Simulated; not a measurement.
# CH₄S (triplet): correlated methods under varied settings at distance C1–H5 along a hydrogen transfer = 1.090 Å

Aim: run CH₄S (triplet) at one geometry under a spread of methods and options, and see what each costs and gives.

Program: an electronic-structure code, Gaussian basis. Level of theory: the settings change from run to run. These are calculated values, not measurements.

7 further runs of the same task are left out: 7 that didn't finish.

## Step 1: The geometry

The geometry derives from fragments relaxed apart (PBE0/def2-TZVP) and kept rigid, so it is no stationary point. A hydrogen atom is moved between rigid fragments.

6 atoms, charge 0, spin multiplicity 3.

Atoms are counted from 1 here; the program's logs count them from 0.

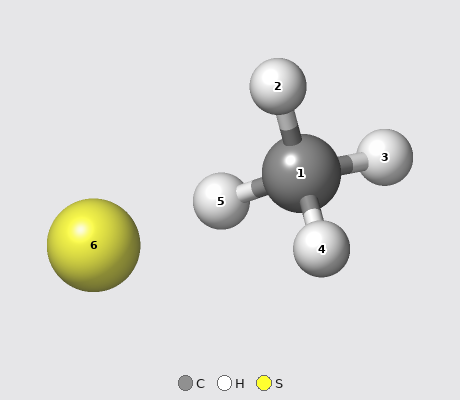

The structure; carbon grey, hydrogen white, sulfur yellow; atoms are numbered from 1 in the order of the file.

## Step 2: MP2 on UHF/def2-SVP

The input, in.yaml:

```yaml
crystal:
  periodic: [false, false, false]
  atoms:
    - {symbol: C, position_ang: [-1.886276, 0.000000, 0.000000]}
    - {symbol: H, position_ang: [-2.249482, 1.027301, 0.000000]}
    - {symbol: H, position_ang: [-2.249482, -0.513650, 0.889668]}
    - {symbol: H, position_ang: [-2.249482, -0.513650, -0.889669]}
    - {symbol: H, position_ang: [-0.796659, 0.000000, 0.000000]}
    - {symbol: S, position_ang: [0.943724, 0.000000, 0.000000]}
basis:
  gaussian: {orbitals: def2-SVP}
magnetization: {spin_polarized: true, initial_magnetization: 2}
correlation: {method: mp2, electrons: outside_noble_gas}
scf: {lower_state_search: full}
output: {forces: true}
```

Run with:

```bash
$ dft run in.yaml --threads 1 --pin off --events-out ev --progress --plain --max-ram 2393MiB
```

The log of the run (excerpt; [...] marks lines left out):

```text
Functional definition: HF
  name "HF"
  cite "Fock, Z. Phys. 61, 126 (1930) doi:10.1007/BF01340294"
  parent pbe
[...]
515 factors; integrals over basis functions are off by at most 1.6e-3 eV
[...]
mean field -11905.00725174 eV, -437.5009469976 hartree, gradient 2.8e-6 eV, S^2 2.012286; 12 other end points of the search recorded, 0 dependent functions left out
6 core orbitals not correlated: weight in the atoms' cores, before any rotation towards them, 1.000 or more for the frozen orbitals, at most 0.000 for the correlated occupied ones
reference -11905.00725174 eV, -437.5009469976 hartree; 8, 6 occupied and 38, 40 virtual orbitals, 515 factors
second order -6.89671983 eV of doubles, -0.00000000 eV of singles
[...]
Total energy: -11911.90397156 eV, -437.7543967765 hartree
Atom 0 at    -1.886276     0.000000     0.000000 Å, force    -1.364881    -0.044856     0.000000 eV/Å
Atom 1 at    -2.249482     1.027301     0.000000 Å, force    -0.000769     0.253999    -0.000000 eV/Å
Atom 2 at    -2.249482    -0.513650     0.889668 Å, force    -0.002898    -0.107600     0.218091 eV/Å
Atom 3 at    -2.249482    -0.513650    -0.889669 Å, force    -0.002898    -0.107600    -0.218091 eV/Å
Atom 4 at    -0.796659     0.000000     0.000000 Å, force    -0.626609     0.000494     0.000000 eV/Å
Atom 5 at     0.943724     0.000000     0.000000 Å, force     1.998056     0.005562    -0.000000 eV/Å
Dipole moment:    -0.136504     0.000166     0.000000 e Å
```

Wall time 3.1 s (1 thread of Arm Neoverse V1, shared host).

From the report: ⟨S²⟩ of the determinant 2.012 (pure triplet: 2.00).

## Step 3: BCCD(T) on UHF/cc-pVDZ

Edit in.yaml of step 2 so:

```diff
@@ -10,6 +10,5 @@
 basis:
-  gaussian: {orbitals: def2-SVP}
+  gaussian: {orbitals: cc-pVDZ}
 magnetization: {spin_polarized: true, initial_magnetization: 2}
-correlation: {method: mp2, electrons: outside_noble_gas}
-scf: {lower_state_search: full}
-output: {forces: true}
+correlation: {method: bccd_t, electrons: valence}
+scf: {omitted_lower_state_checks: [cluster_reference]}
```

Same command.

The log of the run (excerpt; [...] marks lines left out):

```text
Functional definition: HF
  name "HF"
  cite "Fock, Z. Phys. 61, 126 (1930) doi:10.1007/BF01340294"
  parent pbe
[...]
495 factors; integrals over basis functions are off by at most 1.4e-3 eV
[...]
mean field -11909.35999893 eV, -437.6609075064 hartree, gradient 4.1e-6 eV, S^2 2.012848; 8 other end points of the search recorded, 0 dependent functions left out
6 core orbitals not correlated: weight in the atoms' cores, before any rotation towards them, 1.000 or more for the frozen orbitals, at most 0.000 for the correlated occupied ones
reference -11909.35999893 eV, -437.6609075064 hartree; 8, 6 occupied and 38, 40 virtual orbitals, 495 factors
second order -6.94954824 eV of doubles, -0.00000000 eV of singles
cycle   1  -7.79166765 eV  change   -8.4e-1 eV  update   5.8e-2
[...]
cycle   9  -8.05336239 eV  change    5.1e-6 eV  update   1.2e-5
perturbative correction -0.16984023 eV, -0.0062415135 hartree
Total energy: -11917.58320155 eV, -437.9631046291 hartree
Checks for a lower state left out: cluster_reference
```

Run time: 3.1 s. Hardware: 1 thread of Arm Neoverse V1, shared host.

From the report: ⟨S²⟩ of the determinant 2.013 (pure triplet: 2.00); correlation -8.2232 eV; largest double amplitude 0.04.

## Step 4: BCCD on UHF/def2-mTZVP

Edit in.yaml of step 3 so:

```diff
@@ -10,5 +10,5 @@
 basis:
-  gaussian: {orbitals: cc-pVDZ}
+  gaussian: {orbitals: def2-mTZVP}
 magnetization: {spin_polarized: true, initial_magnetization: 2}
-correlation: {method: bccd_t, electrons: valence}
-scf: {omitted_lower_state_checks: [cluster_reference]}
+correlation: {method: bccd, electrons: outside_noble_gas, diis_vectors: 12}
+output: {forces: true}
```

The command is unchanged.

The log of the run (excerpt; [...] marks lines left out):

```text
Functional definition: HF
  name "HF"
  cite "Fock, Z. Phys. 61, 126 (1930) doi:10.1007/BF01340294"
  parent pbe
[...]
513 factors; integrals over basis functions are off by at most 1.1e-3 eV
[...]
mean field -11909.57352551 eV, -437.6687544636 hartree, gradient 6.6e-10 eV, S^2 2.012860; 16 other end points of the search recorded, 0 dependent functions left out
determinant -11909.57352551 eV, -437.6687544636 hartree, with singles and doubles -11917.05943140 eV, -437.9438564308 hartree
determinant -11908.83305536 eV, -437.6415426877 hartree, with singles and doubles -11916.32294922 eV, -437.9167912099 hartree
6 core orbitals not correlated: weight in the atoms' cores, before any rotation towards them, 1.000 or more for the frozen orbitals, at most 0.000 for the correlated occupied ones
reference -11909.57352551 eV, -437.6687544636 hartree; 8, 6 occupied and 39, 41 virtual orbitals, 513 factors
second order -6.46758038 eV of doubles, -0.00000000 eV of singles
cycle   1  -7.47806748 eV  change   -1.7e-1 eV  update   2.0e-2
[...]
cycle   5  -7.48996568 eV  change   3.4e-10 eV  update   1.5e-9
[...]
WARN: the results are in doubt because the forces break the atoms' symmetry
Total energy: -11917.06349119 eV, -437.9440056253 hartree
Atom 0 at    -1.886276     0.000000     0.000000 Å, force    -1.335090    -0.026729     0.044989 eV/Å
Atom 1 at    -2.249482     1.027301     0.000000 Å, force     0.072731     0.032321    -0.019214 eV/Å
Atom 2 at    -2.249482    -0.513650     0.889668 Å, force     0.073617    -0.009293     0.016652 eV/Å
Atom 3 at    -2.249482    -0.513650    -0.889669 Å, force     0.072758     0.000820    -0.037566 eV/Å
Atom 4 at    -0.796659     0.000000     0.000000 Å, force    -1.151209    -0.000024     0.000030 eV/Å
Atom 5 at     0.943724     0.000000     0.000000 Å, force     2.267192     0.002904    -0.004892 eV/Å
Dipole moment:    -0.168259    -0.000007     0.000012 e Å
In doubt: the forces break the atoms' symmetry
```

Wall time 21 s (1 thread of Arm Neoverse V1, shared host); peak memory 0.29 GiB.

From the report: ⟨S²⟩ of the determinant 2.013 (pure triplet: 2.00); correlation -7.4900 eV; largest double amplitude 0.04. Mind the lines of doubt at the end of the log.

## Step 5: All runs side by side

Where basis and cores are those of an earlier UCCSDT(Q)/cc-pVDZ run (-11917.6121 eV), and the state is the same kind, the miss against it is given. † marks a result that the program doubts.

```tsv
level	correlated	functions	energy (eV)	from UCCSDT(Q) (meV)	time
MP2 on UHF/def2-SVP	outside noble gas	52	-11911.9040		3.1 s
BCCD(T) on UHF/cc-pVDZ	valence	52	-11917.5832	28.9	3.1 s
BCCD on UHF/def2-mTZVP †	outside noble gas	53	-11917.0635		21 s
```

## Step 6: Outcome

| quantity | value |
| --- | --- |
| runs | 3 |
| quickest | BCCD(T) on UHF/cc-pVDZ, 3.1 s |
| slowest | BCCD on UHF/def2-mTZVP †, 21 s |

What this shows: Total energies in different bases, with other cores or another treatment of relativity can't be set against each other. BCCD on UHF/def2-mTZVP † took 7 times as long as BCCD(T) on UHF/cc-pVDZ; the jobs differ in more than the method.
